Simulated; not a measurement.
# Single-point calculation of MgAu

- system: MgAu (2 atoms in the cell)
- method: DFT PBE, scalar-relativistic, plane waves, PAW, no spin polarisation

The structure derives from an entry of the Crystallography Open Database. It belongs to a series of runs on one base structure; here: band edges of the strained film's bulk. Figures and captions count atoms from 1; the log counts them from 0 in places.

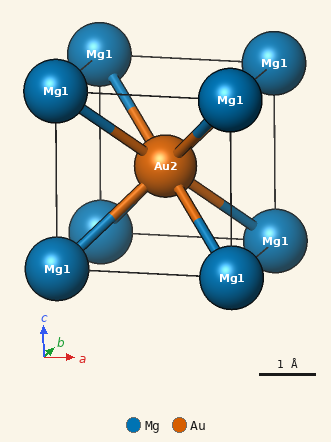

Fig. 1: The structure (ball-and-stick view of the reduced cell, seen slightly off an axis; atoms are numbered from 1 in the order of the input). An atom can appear more than once, as a periodic image. Near neighbours in the periodic cell (some may lie outside the picture): Mg has 8 Au at 2.81 to 2.87 Å; Au has 8 Mg at 2.81 to 2.87 Å.

Input:
```yaml
crystal:
  lattice:
    - [3.2481724441, 0.0, 0.0]
    - [0.0, 4.5936068934, 0.0049154984]
    - [0.0, 2.2993576732, 2.373109737]
  atoms:
    - { symbol: Mg, position: [0.0, 0.0, 0.0] }
    - { symbol: Au, position: [0.5, 0.5, 0.0] }
basis:
  ecutwfc: 420
kpoints:
  mp_grid: { grid: [11, 8, 14] }
hamiltonian:
  xc: pbe
scf:
  occupations: { method: gaussian, width: 0.1 }
output:
  forces: true
  stress: true
  eigenvalues: true
  write_density: true
  write_potential: true
  elf: true
  volumetric_format: npy
```

Run on 2 threads of Intel Xeon (Granite Rapids), 16 GiB of memory available, shared host.

Run as:
```bash
dft run input.yaml --threads 2 --pin off --max-ram 6144MiB --backend cpu --events-out ev --progress --plain --runs-dir out
```

What the program printed:
```
Engine: dft, x86_64-unknown-linux-gnu
Pseudopotentials: kind: paw
Pseudopotential: Mg, paw, valence charge 10, recommended cutoff 420 eV (normal), Mg.paw
Pseudopotential: Au, paw, valence charge 19, recommended cutoff 420 eV (normal), Au.paw
Functional definition: PBE
  parameter kappa = 0.804
  parameter beta = 0.06672455060314922
  exchange = pbe_x(kappa = kappa, mu = beta*pi^2/3)
  correlation = pbe_c(beta = beta)
Crystal: 2 atoms, lattice volume = 35.372 Å³
Basis set: ecut = 420 eV, 711 PW (Γ), exchange–correlation on 48×64×48 points (8 copies of the dense FFT grid, shifted against one another)
Bands: 19, of which v1, the nominal top of the filled ones, is band 15 counted from 1 (14 counted from 0)
Symmetry: 4 space group operations
Space group: P2/m (ITA 10), of the structure as read, at distance tolerance 3.3e-5 Å
k-points: 348 of 1232
Non-local potential: Mg, projectors of the file, l = 0: 3, l = 1: 2, l = 2: 1
Non-local potential: Au, projectors of the file, l = 0: 3, l = 1: 2, l = 2: 2, l = 3: 1
PAW form: soft (Blöchl's): semilocal exchange-correlation on the pseudo side does not see the compensation charge
PAW one-centre angular grid: Mg, 110 points (default); XC on 64 Gauss nodes
PAW one-centre angular grid: Au, 590 points (default); XC on 64 Gauss nodes
Initial density: superposition of atomic densities (neutral atoms: chi_scale 0, normalization atom), corrected by the library's trained network
Initial wavefunctions: pseudopotential atomic-orbital guess
Functional: x = pbe(κ = 0.804, μ = 0.2195149727645171), c = pbe(β = 0.06672455060314922)
SCF iter   1: F=—  HF=-15074.337759 eV  |F-HF|=—  |Δ(HF+E_count)|=         —  Δρ=1.11e-3  dr2=5.58e-4  ethr=1.77e-3  ⟨swp⟩=4.9  Hψ=27897  notcnv=0
preconditioner: auto → none  [metal: Δε(μ)=0.004 eV  Ē_g=10.765 eV  σ=0.100 eV  W_gap=0.03  n_scr=6 (ndim 8)  ℏωp=22.5 eV  f_vac=0.000  D(μ)=0.46/eV (n_scr^D=0)  sad-step TF]
SCF iter   2: F=—  HF=-15074.338824 eV  |F-HF|=—  |Δ(HF+E_count)|=   1.06e-3  Δρ=6.94e-4  dr2=2.38e-4  ethr=1.93e-6  ⟨swp⟩=2.6  Hψ=13836  notcnv=0
SCF iter   3: F=—  HF=-15074.338796 eV  |F-HF|=—  |Δ(HF+E_count)|=   2.82e-5  Δρ=1.28e-4  dr2=8.71e-6  ethr=8.21e-7  ⟨swp⟩=2.1  Hψ=7769  notcnv=0
SCF iter   4: F=—  HF=-15074.338783 eV  |F-HF|=—  |Δ(HF+E_count)|=   1.25e-5  Δρ=7.75e-5  dr2=2.39e-6  ethr=3.00e-8  ⟨swp⟩=2.0  Hψ=8835  notcnv=0
iter 5 did not close the SCF: its close was put off for the readings that it lacked (scf_convergence_deferred on its scf_iter line)
SCF iter   5: F=-15074.338783 eV  HF=-15074.338783 eV  |F-HF|=1.04e-7  |Δ(HF+E_count)|=   3.85e-7  Δρ=1.96e-5  dr2=9.44e-8  ethr=8.25e-9  ⟨swp⟩=2.0  Hψ=8685  notcnv=0
SCF iter   6: F=-15074.338783 eV  HF=-15074.338783 eV  |F-HF|=9.96e-9  |Δ(HF+E_count)|=   4.24e-8  Δρ=6.15e-6  dr2=1.10e-8  ethr=3.26e-10  ⟨swp⟩=6.9  Hψ=40005  notcnv=0
SCF 1 converged in 6 iterations: F = -15074.338783 eV  dr2 = 1.10e-8
  greatest PAW one-centre occupation: 1.000 electrons in one spin orbital (limit 2), on the Au atom at site 1 (counted from 0), in its partial waves of l = 0
```

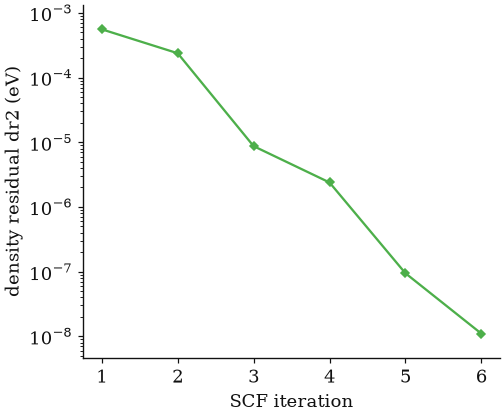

Fig. 2: Convergence of the self-consistent field: density residual dr2 against the SCF iteration. The residual falls at every step.

```
SCF converged after 6 iterations
Free energy (F): -15074.338783 eV
Harris-Foulkes:  -15074.338783 eV  (|F-HF|=9.96e-9)
Internal energy: -15074.336446 eV  (E = F + TS)
E sigma→0 (E₀):  -15074.337614 eV
Entropy (-TS):   -0.002336 eV (-1.168 meV/atom)
Fermi energy:    13.991753 eV
--- Per-component energies (eV) ---
  E_band       = -617.228254
  E_kinetic    = 681.634644
  E_local      = -3496.366049  (includes V_loc(G=0)·N_el)
  E_nonlocal   = 167.037486
  E_hartree    = 1366.664774
  E_xc         = -258.384514
  E_vxc        = -314.453179  (∫ρ·V_xc dr)
  E_paw        = -9998.046879  (= ΣΔE_a)
  E_vpaw       = -388.405403  (= ΣTr[D̂ρ^β])
  E_aug_tail   = 0.001400  (compensation charges beyond the density's cutoff)
  E_ewald      = -3536.877308
  E_smearing   = -0.002336  (= −TS)
  E_closure    = 0.000000  (closes the sum)
  Σ components = -15074.338783   (vs F -15074.338783, Δ=0.00e0)
--- Forces (eV/Å), atoms counted from 1 ---
  atom   1  Mg     0.00000000     0.00000000     0.00000000
  atom   2  Au     0.00000000     0.00000000     0.00000000
  max |Σ_I F_I| component: 0.00e0 eV/Å
--- Stress (GPa, compression-positive) ---
        2.309361       0.000000       0.000000
        0.000000       3.406431       0.014378
        0.000000       0.014378      -0.005513
  P = ⅓ Tr σ = 1.9034 GPa (19.034 kbar)
--- Band table (eV; the first three rows and the last of 348) ---
  k-point 0: bands = ["-92.0597", "-61.8174", "-43.4847", "-43.4685", "-43.4652", "-28.5660", "-28.5658", "-28.5656", "5.0047", "8.2806", "8.3085", "9.9573", "9.9727", "10.0517", "19.1334", "19.2846", "19.6504", "22.7593", "22.8130"]
  k-point 1: bands = ["-92.0596", "-61.8173", "-43.4857", "-43.4683", "-43.4662", "-28.5667", "-28.5661", "-28.5657", "5.1593", "8.3157", "8.3732", "9.8778", "9.9464", "10.0162", "18.5652", "18.6925", "19.8610", "22.9674", "23.4531"]
  k-point 2: bands = ["-92.0595", "-61.8172", "-43.4883", "-43.4691", "-43.4679", "-28.5685", "-28.5676", "-28.5655", "5.6114", "8.4121", "8.5668", "9.6546", "9.8732", "9.9220", "17.4494", "17.6763", "20.4752", "22.8492", "24.9403"]
  k-point 347: bands = ["-92.0587", "-61.8161", "-43.4971", "-43.4928", "-43.4683", "-28.5786", "-28.5762", "-28.5640", "7.7447", "8.4420", "9.4070", "9.4233", "10.6437", "12.3830", "12.6683", "13.9253", "17.9652", "25.1012", "25.8228"]
```

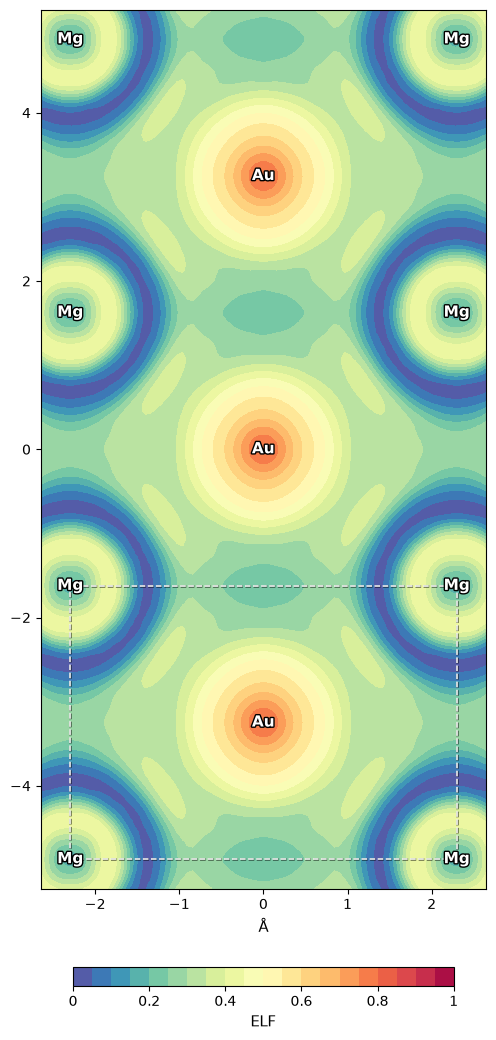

Fig. 3: ELF on the (010) plane of the conventional cell. The section cuts through Mg and Au sites. Mg–Au (2.81 Å): the ELF is about 0.35 at the midpoint (ionic bonding with no shared pair). The strong features right at Au lie inside the PAW spheres (semicore, d or f shells) and say nothing about bonding. The fields are those of the smooth PAW valence density.

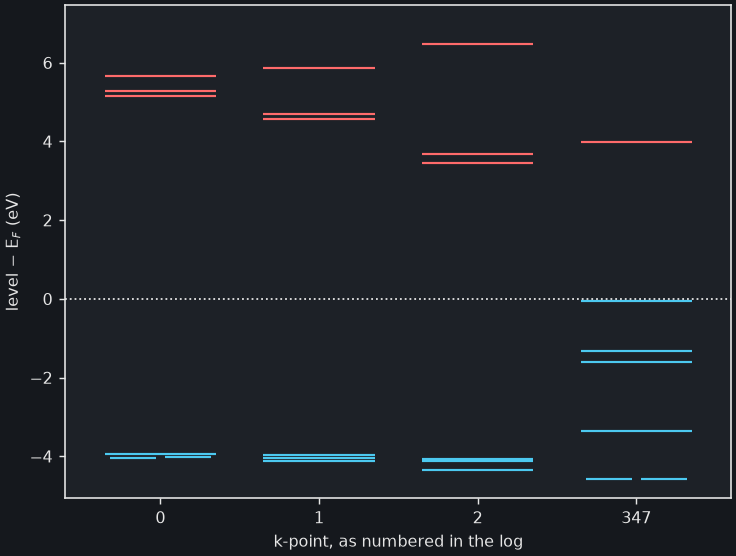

Fig. 4: Kohn–Sham levels near the Fermi level (dotted) at the few k-points that the log prints; levels within 0.02 eV of each other stand side by side. The system is metallic on the full mesh.

Summary:

```json
{"quantity": "outcome", "value": "converged"}
{"quantity": "space group (tolerance 0.01 Å)", "value": "Cmmm (65)"}
{"quantity": "electrons treated", "value": "29"}
{"quantity": "free energy", "value": "−15074.3388 eV"}
{"quantity": "Fermi energy", "value": "13.992 eV"}
{"quantity": "gap on the k-point mesh", "value": "none (metallic)"}
{"quantity": "pressure", "value": "1.90 GPa"}
{"quantity": "largest force (length of the vector)", "value": "under 0.001 eV/Å"}
{"quantity": "wall time", "value": "3.3 s (CPU time 6.3 s)"}
{"quantity": "peak memory", "value": "0.52 GiB"}
```

Notes:

Spin–orbit coupling is left out, which matters for Au.
